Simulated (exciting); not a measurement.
# NaCl: the Cl L₂,₃ edge from the Bethe–Salpeter equation, part 2 of 3

Wanted: the near-edge spectrum and the bound core excitons at the Cl L₂,₃ edge of NaCl.

exciting sodium; X-ray absorption, core-level Bethe-Salpeter equation, exchange and statically screened direct term, Tamm-Dancoff, all-electron LAPW+lo PBEsol.

So far. Step 3 (A richer basis for the empty states): Against the first ground state the total energy moves by -7 meV an atom and the gap by -0.04 eV.

The database entry behind the starting cell differs from later determinations by our own check (an axis about 0.4 % short against later determinations), so it need not match the best structure at ambient conditions.

### 4. Screening, kernels and BSE for Cl atom 1

The absorber has 6 Na at 2.81 Å (octahedral, site symmetry m-3m).

File input.xml:

```
<input>
  <title>NaCl</title>
  <structure speciespath="." autormt="false" epslat="1.0e-5">
    <crystal>
      <basevect>0.0000000000 5.3101304092 5.3101304092</basevect>
      <basevect>5.3101304092 0.0000000000 5.3101304092</basevect>
      <basevect>5.3101304092 5.3101304092 0.0000000000</basevect>
    </crystal>
    <species speciesfile="Cl.xml" rmt="2.300">
      <atom coord="0.5000000000 0.5000000000 0.5000000000"/>
    </species>
    <species speciesfile="Na.xml" rmt="2.300">
      <atom coord="0.0000000000 0.0000000000 0.0000000000"/>
    </species>
  </structure>
  <groundstate do="skip" xctype="GGA_PBE_SOL" ngridk="4 4 4" rgkmax="7" gmaxvr="14" nempty="8" swidth="0.001" maxscl="100" epsengy="1e-5"/>
  <xs xstype="BSE" ngridk="4 4 4" ngridq="4 4 4" vkloff="0.097 0.273 0.493" rgkmax="7" nempty="22" gqmax="3" lmaxapwwf="5" lmaxemat="3" broad="0.01654" tevout="true">
    <energywindow intv="6.416 8.095" points="456"/>
    <screening screentype="full" nempty="39"/>
    <BSE xas="true" xasspecies="1" xasatom="1" xasedge="L23" bsetype="singlet" nstlxas="1 18"/>
    <qpointset>
      <qpoint>0 0 0</qpoint>
    </qpointset>
    <plan>
      <doonly task="xsgeneigvec"/>
      <doonly task="writepmatxs"/>
      <doonly task="scrgeneigvec"/>
      <doonly task="scrwritepmat"/>
      <doonly task="screen"/>
      <doonly task="scrcoulint"/>
    </plan>
  </xs>
</input>
```

File input.xml for the exchange start (cutoff and plan only):

```
  gqmax="2.5"
  <plan>
    <doonly task="exccoulint"/>
  </plan>
```

File input.xml for the last start (plan only):

```
  <plan>
    <doonly task="bse"/>
  </plan>
```

Run with:

```console
OMP_NUM_THREADS=1 mpirun -n 4 exciting
OMP_NUM_THREADS=1 mpirun -n 4 exciting
OMP_NUM_THREADS=4 exciting
```

Numbers of over 12 decimals in the logs are rounded to 6 here.

What it wrote:

```text
| EXCITING SODIUM started for task xsgeneigvec ( 301)                          =
One-shot GS runs for BSE calculations
One-shot GS runs for k+qmt/2 grids
Info(xsgeneigvec): Generating eigenvectors for Q-point      1
Info(xsgeneigvec): Generation of eigenvectors finished
| EXCITING SODIUM started for task writepmatxs ( 320)                          =
Info(writepmatxs): Momentum matrix elements finished
| EXCITING SODIUM started for task scrgeneigvec ( 401)                         =
One-shot GS runs for BSE calculations
One-shot GS runs for k+qmt/2 grids
Info(xsgeneigvec): Generating eigenvectors for Q-point      1
Using screening GS parameters.
Info(xsgeneigvec): Generation of eigenvectors finished
| EXCITING SODIUM started for task scrwritepmat ( 420)                         =
Info(writepmatxs): Momentum matrix elements finished
Info(scrwritepmat): Momentum matrix elements for screening finished
| EXCITING SODIUM started for task screen ( 430)                               =
Info(screenlauncher): Calculating screening for unshifted q-grid.
Info(screenlauncher): Number of q points:       8
Info(screenlauncher): lowest (partially)  unoccupied state:      9
Info(screenlauncher): highest (partially) occupied state  :      8
Info(screenlauncher): number of occupied states considered:    8
Info(screenlauncher): number of unoccupied states considered:   40
Info(screenlauncher): Starting loop over q-points
Info(screenlauncher): Screening for unshifted q-grid finished
Info(screenlauncher): Screening finished
| EXCITING SODIUM started for task scrcoulint ( 440)                           =
Info(scrcoulintlauncher): Setting up screened Coulomb interaction matrix W.
Info(scrcoulintlauncher): Using momentum transfer vectors from list :   1 to  1
Info(scrcoulintlauncher): Calculating screened Coulomb interaction matrix W
Info(scrcoulintlauncher): Momentum transfer list index: iqmt=  1
Info(scrcoulintlauncher): Momentum transfer: vqmtl=   0.000   0.000   0.000
Info(scrcoulintlauncher): Calculating RR block of W
Info(scrcoulint): Inspecting occupations...
Info(setranges_modxs): Number of non-reduced k-points:       64
Info(setranges_modxs): Number of states considered:       31
Info(setranges_modxs): Number of (partially) occupied states:       10
Info(setranges_modxs): Highest (partially) occupied states:        8
Info(setranges_modxs): Number of (partially) unoccupied states:       23
Info(setranges_modxs): Lowest (partially) unoccupied states:        9
Info(scrcoulint): Selecting transitions...
Info(select_transitions): Inspecting transitions in the  band interval:
  lowest occupied state:   5
  highest occupied state:  10
  lowest unoccupied state:   9
  highest unoccupied state:  26
  Opening gap with a scissor of:      0.000/H      0.000/eV
Info(select_transitions): Number of participating transitions:    6912
Info(scrcoulint): Size of file SCCLI will be about     0.361519 GB
Info(scrcoulint): Using q-grid
Info(scrcoulint): Number of reduced q-points:      8
Info(scrcoulint): Number of non-reduced q-points:     64
Info(scrcoulint): Calculating W(G1,G2,qr) fourier coefficients
Info(scrcoulint): Calculating W matrix elements
Info(scrcoulintlauncher): Screened coulomb interaction finished for iqmt=   1
| EXCITING SODIUM started for task exccoulint ( 441)                           =
Info(exccoulintlauncher): Setting up exchange interaction matrix V.
Info(exccoulintlauncher): Using momentum transfer vectors from list :   1 to  1
Info(exccoulintlauncher):Calculating exchange interaction matrix V
Info(exccoulintlauncher): Momentum transfer list index: iqmt=  1
Info(exccoulintlauncher): Momentum transfer: vqmtl=   0.000   0.000   0.000
Info(exccoulintlauncher): Calculating RR block of V
Info(exccoulint): Inspecting occupations...
Info(setranges_modxs): Number of non-reduced k-points:       64
Info(setranges_modxs): Number of states considered:       31
Info(setranges_modxs): Number of (partially) occupied states:       10
Info(setranges_modxs): Highest (partially) occupied states:        8
Info(setranges_modxs): Number of (partially) unoccupied states:       23
Info(setranges_modxs): Lowest (partially) unoccupied states:        9
Info(exccoulint): Selecting transitions...
Info(select_transitions): Inspecting transitions in the  band interval:
  lowest occupied state:   5
  highest occupied state:  10
  lowest unoccupied state:   9
  highest unoccupied state:  26
  Opening gap with a scissor of:      0.000/H      0.000/eV
Info(select_transitions): Number of participating transitions:    6912
Info(exccoulint): Size of file EXCLI will be about     0.361519 GB
Info(exccoulint): Generating plane wave matrix elements for momentum transfer iqmt=   1
  Timing (in seconds)	   :     310.493
Info(exccoulint): Generating V matrix elements
Info(exccoulint): Zeroing Coulomb potential at G+qmt index:  1
Info(exccoulintlauncher): Exchange interaction finished for iqmt=   1
| EXCITING SODIUM started for task bse ( 445)                                  =
Info(bselauncher): Init time:    0.371178
Info(bselauncher): Setting up and diagonalizing BSE Hamiltonian.
Info(bselauncher): Using momentum transfer vectors from list :   1 to  1
Info(bselauncher): Distributing qmt-points over   1 processes.
Info(bselauncher): BSE type: singlet
Info(bselauncher): Momentum transfer list index: iqmt=  1
Info(bselauncher): Momentum transfer: vqmtl=   0.000   0.000   0.000
Info(bse): Inspecting occupations...
Info(setranges_modxs): Number of non-reduced k-points:       64
Info(setranges_modxs): Number of states considered:       31
Info(setranges_modxs): Number of (partially) occupied states:       10
Info(setranges_modxs): Highest (partially) occupied states:        8
Info(setranges_modxs): Number of (partially) unoccupied states:       23
Info(setranges_modxs): Lowest (partially) unoccupied states:        9
Info(select_transitions): Inspecting transitions in the  band interval:
  lowest occupied state:   5
  highest occupied state:  10
  lowest unoccupied state:   9
  highest unoccupied state:  26
  Opening gap with a scissor of:      0.000/H      0.000/eV
Info(select_transitions): Number of participating transitions:    6912
Info(bse): Selecting transitions...
Info(bse):bsegap (eV):   186.981213
Info(bse): Assembling BSE matrix
  RR/RA blocks of global BSE-Hamiltonian:
  Size of the Hamiltonian:    6912
  Number of k-points:      64
  Distributing matrix to   1 processes
  Local matrix shape   6912 x  6912
Info(bse): max local RAM needed for BSE matrices ~     0.711914 GB
Info(setup_bse_block): Setting up RR part of hamiltonian
Info(setup_bse_block): Singlet spin state
Info(bse): Diagonalizing RR Hamiltonian (TDA)
Info(bse): Invoking Lapack routine ZHEEVR
      6912 eigen solutions found in the interval:
         i1=       1 i2=    6912
Info(bse): Writing excition energies and oscillator strengths to text file.
Info(makespectrum_dist): Making spectrum using formula for coupling with time reversed AR basis.
Info(makespectrum_dist): Using formalism for vanishing momentum transfer.
Info(writederived): Writing quantities derived from the macroscopic dielectric function.
Info(bselauncher): Spectrum finished for iqmt=  1
Info(bselauncher): All done for BSE type singlet
```

Elapsed: 10 min, on 4 MPI ranks of Arm Neoverse V1, shared host.

Wall time by task: xsgeneigvec 2.2 s, writepmatxs 3.8 s, scrgeneigvec 1.6 s, scrwritepmat 1.5 s, screen 22 s, scrcoulint 2 min, exccoulint 5.2 min, bse 2.5 min.

The Cl L₂,₃ spectrum of Cl atom 1 (energy from the Kohn–Sham onset, core level to the lowest empty state found on the meshes used, 186.58 eV; the ground-state mesh sets it, and the shifted mesh has its lowest transition 0.40 eV above it; Im ε scaled to the maximum of the singlet run; cut below the end of the band set):

```
E (eV)  Im ε
  -4.0  0.03
  -3.0  0.04
  -2.0  0.10
  -1.0  0.20
   0.0  0.43
   1.0  0.81
   2.0  0.68
   3.0  0.74
   4.0  0.60
   5.0  0.64
   6.0  0.62
   7.0  0.84
   8.0  0.84
   9.0  0.98
  10.0  0.83
  11.0  0.73
  12.0  0.70
  13.0  0.64
  14.0  0.60
  15.0  0.61
  16.0  0.68
  17.0  0.61
  18.0  0.60
  19.0  0.49
```

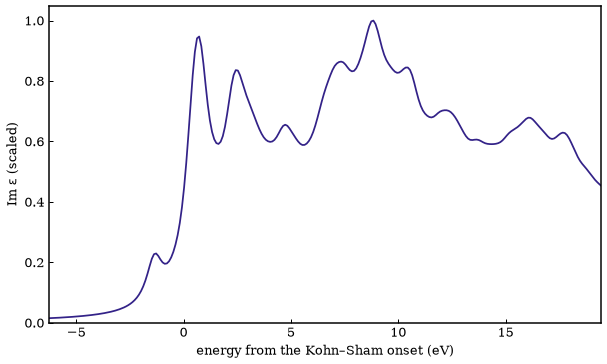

The Cl L₂,₃ edge of Cl atom 1.

Maxima (height): 0.7 eV (0.95), 2.4 eV (0.84), 7.3 eV (0.86), 8.8 eV (1.00), 10.4 eV (0.84), 12.2 eV (0.70) and 16.1 eV (0.68); 3 lower ones aren't listed.

The Hamiltonian has 6912 rows. The lowest groups of eigenvalues and the brightest ones, on the scale above (the program counts from the shifted mesh's onset, 0.40 eV higher). Core spinors bring spin-forbidden partners, so dark means forbidden by spin or by symmetry, and the shifted mesh splits states that symmetry would keep together:

```
energy (eV)  states within 10 meV  relative strength
     -1.359                     4               1.00
     -0.420                     4              0.086
     -0.111                     4              0.041
      0.047                     2              0.011
      0.058                     2             0.0045
      0.197                     4               0.11
      0.334                     2               0.58
      0.540                     2               0.57
      0.551                     4               0.64
      0.763                     2               0.79
      2.245                     6               0.56
      8.785                     6               0.61
```

### 5. Independent particles

Edit input.xml of step 4 so:

```diff
@@ -19,3 +19,3 @@
     <screening screentype="full" nempty="39"/>
-    <BSE xas="true" xasspecies="1" xasatom="1" xasedge="L23" bsetype="singlet" nstlxas="1 18"/>
+    <BSE xas="true" xasspecies="1" xasatom="1" xasedge="L23" bsetype="IP" nstlxas="1 18"/>
     <qpointset>
@@ -24,8 +24,3 @@
     <plan>
-      <doonly task="xsgeneigvec"/>
-      <doonly task="writepmatxs"/>
-      <doonly task="scrgeneigvec"/>
-      <doonly task="scrwritepmat"/>
-      <doonly task="screen"/>
-      <doonly task="scrcoulint"/>
+      <doonly task="bse"/>
     </plan>
```

Run with:

```console
OMP_NUM_THREADS=4 exciting
```

What it wrote:

```text
| EXCITING SODIUM started for task bse ( 445)                                  =
Info(bselauncher): Init time:    0.370729
Info(bselauncher): Setting up and diagonalizing BSE Hamiltonian.
Info(bselauncher): Using momentum transfer vectors from list :   1 to  1
Info(bselauncher): Distributing qmt-points over   1 processes.
Info(bselauncher): BSE type: IP
Info(bselauncher): Momentum transfer list index: iqmt=  1
Info(bselauncher): Momentum transfer: vqmtl=   0.000   0.000   0.000
Info(bse): Inspecting occupations...
Info(setranges_modxs): Number of non-reduced k-points:       64
[...]
highest unoccupied state:  26
  Opening gap with a scissor of:      0.000/H      0.000/eV
Info(select_transitions): Number of participating transitions:    6912
Info(bse): Selecting transitions...
Info(bse):bsegap (eV):   186.981213
Info(bse): IP requested, nothing much to do
Info(bse): Writing excition energies and oscillator strengths to text file.
Info(makespectrum_dist): Making spectrum using formula for coupling with time reversed AR basis.
Info(makespectrum_dist): Using formalism for vanishing momentum transfer.
Info(writederived): Writing quantities derived from the macroscopic dielectric function.
Info(bselauncher): Spectrum finished for iqmt=  1
Info(bselauncher): All done for BSE type IP
```

It took 1.5 s on 4 threads.

Maxima (height): 6.7 eV (0.42), 12.1 eV (0.80), 13.8 eV (0.87) and 18.0 eV (0.85); the curve is highest at the end of the window. Against the singlet run the r.m.s. difference is 55 %. Moving the earlier curve by +6.1 eV leaves 28 %. The highest maximum lies at 13.8 eV (0.87), against 8.8 eV (1.00).

### 6. Exchange alone

Edit input.xml of step 5 so:

```diff
@@ -19,3 +19,3 @@
     <screening screentype="full" nempty="39"/>
-    <BSE xas="true" xasspecies="1" xasatom="1" xasedge="L23" bsetype="IP" nstlxas="1 18"/>
+    <BSE xas="true" xasspecies="1" xasatom="1" xasedge="L23" bsetype="RPA" nstlxas="1 18"/>
     <qpointset>
```

Run with:

```console
OMP_NUM_THREADS=4 exciting
```

What it wrote:

```text
| EXCITING SODIUM started for task bse ( 445)                                  =
Info(bselauncher): Init time:    0.374841
Info(bselauncher): Setting up and diagonalizing BSE Hamiltonian.
Info(bselauncher): Using momentum transfer vectors from list :   1 to  1
Info(bselauncher): Distributing qmt-points over   1 processes.
Info(bselauncher): BSE type: RPA
Info(bselauncher): Momentum transfer list index: iqmt=  1
Info(bselauncher): Momentum transfer: vqmtl=   0.000   0.000   0.000
Info(bse): Inspecting occupations...
Info(setranges_modxs): Number of non-reduced k-points:       64
[...]
Info(setup_bse_block): Setting up RR part of hamiltonian
Info(setup_bse_block): Using RPA approximation
Info(bse): Diagonalizing RR Hamiltonian (TDA)
Info(bse): Invoking Lapack routine ZHEEVR
      6912 eigen solutions found in the interval:
         i1=       1 i2=    6912
Info(bse): Writing excition energies and oscillator strengths to text file.
Info(makespectrum_dist): Making spectrum using formula for coupling with time reversed AR basis.
Info(makespectrum_dist): Using formalism for vanishing momentum transfer.
Info(writederived): Writing quantities derived from the macroscopic dielectric function.
Info(bselauncher): Spectrum finished for iqmt=  1
Info(bselauncher): All done for BSE type RPA
```

It took 2.5 min on 4 threads.

Maxima (height): 6.7 eV (0.40), 12.1 eV (0.77), 13.9 eV (0.84) and 18.0 eV (0.84); the curve is highest at the end of the window. Against the independent-particle run the r.m.s. difference is 4 %.

### 7. Direct term alone

Edit input.xml of step 6 so:

```diff
@@ -19,3 +19,3 @@
     <screening screentype="full" nempty="39"/>
-    <BSE xas="true" xasspecies="1" xasatom="1" xasedge="L23" bsetype="RPA" nstlxas="1 18"/>
+    <BSE xas="true" xasspecies="1" xasatom="1" xasedge="L23" bsetype="triplet" nstlxas="1 18"/>
     <qpointset>
```

Run with:

```console
OMP_NUM_THREADS=4 exciting
```

What it wrote:

```text
| EXCITING SODIUM started for task bse ( 445)                                  =
Info(bselauncher): Init time:    0.374400
Info(bselauncher): Setting up and diagonalizing BSE Hamiltonian.
Info(bselauncher): Using momentum transfer vectors from list :   1 to  1
Info(bselauncher): Distributing qmt-points over   1 processes.
Info(bselauncher): BSE type: triplet
Info(bselauncher): Momentum transfer list index: iqmt=  1
Info(bselauncher): Momentum transfer: vqmtl=   0.000   0.000   0.000
Info(bse): Inspecting occupations...
[...]
Info(setup_bse_block): Setting up RR part of hamiltonian
Info(setup_bse_block): Triplet spin state
Info(bse): Diagonalizing RR Hamiltonian (TDA)
Info(bse): Invoking Lapack routine ZHEEVR
      6912 eigen solutions found in the interval:
         i1=       1 i2=    6912
Info(bse): Writing excition energies and oscillator strengths to text file.
Info(makespectrum_dist): Making spectrum using formula for coupling with time reversed AR basis.
Info(makespectrum_dist): Using formalism for vanishing momentum transfer.
Info(writederived): Writing quantities derived from the macroscopic dielectric function.
Info(bselauncher): Spectrum finished for iqmt=  1
Info(bselauncher): All done for BSE type triplet
```

The job ended after 2.5 min (4 threads).

Maxima (height): 0.6 eV (1.02), 2.4 eV (0.88), 7.2 eV (0.89), 8.7 eV (1.00) and 10.3 eV (0.83); 5 lower ones aren't listed. Against the singlet run the r.m.s. difference is 4 %. The highest maximum lies at 0.6 eV (1.02), against 8.8 eV (1.00).

### 8. Broadening

Changed against the first singlet run: half width (eV) from 0.45 to 1.35.

Edit input.xml of step 7 so:

```diff
@@ -16,6 +16,6 @@
   <groundstate do="skip" xctype="GGA_PBE_SOL" ngridk="4 4 4" rgkmax="7" gmaxvr="14" nempty="8" swidth="0.001" maxscl="100" epsengy="1e-5"/>
-  <xs xstype="BSE" ngridk="4 4 4" ngridq="4 4 4" vkloff="0.097 0.273 0.493" rgkmax="7" nempty="22" gqmax="3" lmaxapwwf="5" lmaxemat="3" broad="0.01654" tevout="true">
+  <xs xstype="BSE" ngridk="4 4 4" ngridq="4 4 4" vkloff="0.097 0.273 0.493" rgkmax="7" nempty="22" gqmax="3" lmaxapwwf="5" lmaxemat="3" broad="0.04961" tevout="true">
     <energywindow intv="6.416 8.095" points="456"/>
     <screening screentype="full" nempty="39"/>
-    <BSE xas="true" xasspecies="1" xasatom="1" xasedge="L23" bsetype="triplet" nstlxas="1 18"/>
+    <BSE xas="true" xasspecies="1" xasatom="1" xasedge="L23" bsetype="singlet" nstlxas="1 18"/>
     <qpointset>
```

Run with:

```console
OMP_NUM_THREADS=4 exciting
```

What it wrote:

```text
| EXCITING SODIUM started for task bse ( 445)                                  =
Info(bselauncher): Init time:    0.373491
Info(bselauncher): Setting up and diagonalizing BSE Hamiltonian.
Info(bselauncher): Using momentum transfer vectors from list :   1 to  1
Info(bselauncher): Distributing qmt-points over   1 processes.
Info(bselauncher): BSE type: singlet
Info(bselauncher): Momentum transfer list index: iqmt=  1
Info(bselauncher): Momentum transfer: vqmtl=   0.000   0.000   0.000
Info(bse): Inspecting occupations...
[...]
Info(setup_bse_block): Setting up RR part of hamiltonian
Info(setup_bse_block): Singlet spin state
Info(bse): Diagonalizing RR Hamiltonian (TDA)
Info(bse): Invoking Lapack routine ZHEEVR
      6912 eigen solutions found in the interval:
         i1=       1 i2=    6912
Info(bse): Writing excition energies and oscillator strengths to text file.
Info(makespectrum_dist): Making spectrum using formula for coupling with time reversed AR basis.
Info(makespectrum_dist): Using formalism for vanishing momentum transfer.
Info(writederived): Writing quantities derived from the macroscopic dielectric function.
Info(bselauncher): Spectrum finished for iqmt=  1
Info(bselauncher): All done for BSE type singlet
```

Elapsed: 2.4 min, on 4 threads.

The spectrum differs from the singlet run by 14 % r.m.s. The highest maximum lies at 8.8 eV (0.80), against 8.8 eV (1.00). Only the width of each line changes; the area stays. A table step wider than the lines misses their tops.

```
E (eV)  first run  this run
 -10.0       0.01      0.02
  -9.0       0.01      0.03
  -8.0       0.01      0.03
  -7.0       0.01      0.04
  -6.0       0.02      0.05
  -5.0       0.02      0.06
  -4.0       0.03      0.08
  -3.0       0.04      0.12
  -2.0       0.10      0.18
  -1.0       0.20      0.28
   0.0       0.43      0.45
   1.0       0.81      0.59
   2.0       0.68      0.62
   3.0       0.74      0.64
   4.0       0.60      0.62
   5.0       0.64      0.62
   6.0       0.62      0.66
   7.0       0.84      0.73
   8.0       0.84      0.78
   9.0       0.98      0.80
  10.0       0.83      0.76
  11.0       0.73      0.71
  12.0       0.70      0.66
  13.0       0.64      0.63
  14.0       0.60      0.60
  15.0       0.61      0.59
  16.0       0.68      0.60
  17.0       0.61      0.57
  18.0       0.60      0.53
  19.0       0.49      0.47
```

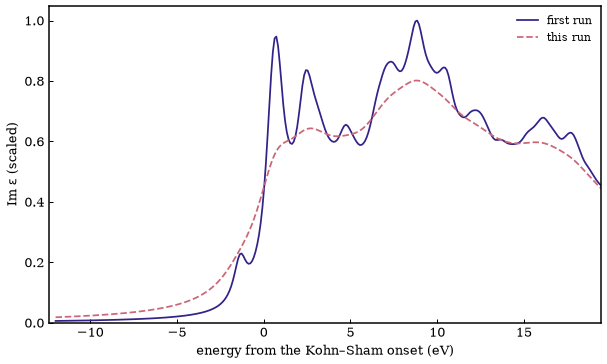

This run beside the first singlet run.

[end of part 2 of 3]

[Banner, clock and machine lines of the logs are left out without a mark of their own.]

[Logs are printed without paths, hosts, clocks, repeated set-up lines and the standing remarks that a program may print on its own settings, such as how far it seeks lower states.]

[Hosts, paths, dates, database ids (printed as entryN), source tags and the programs' standing remarks are cut or masked in the printed files.]
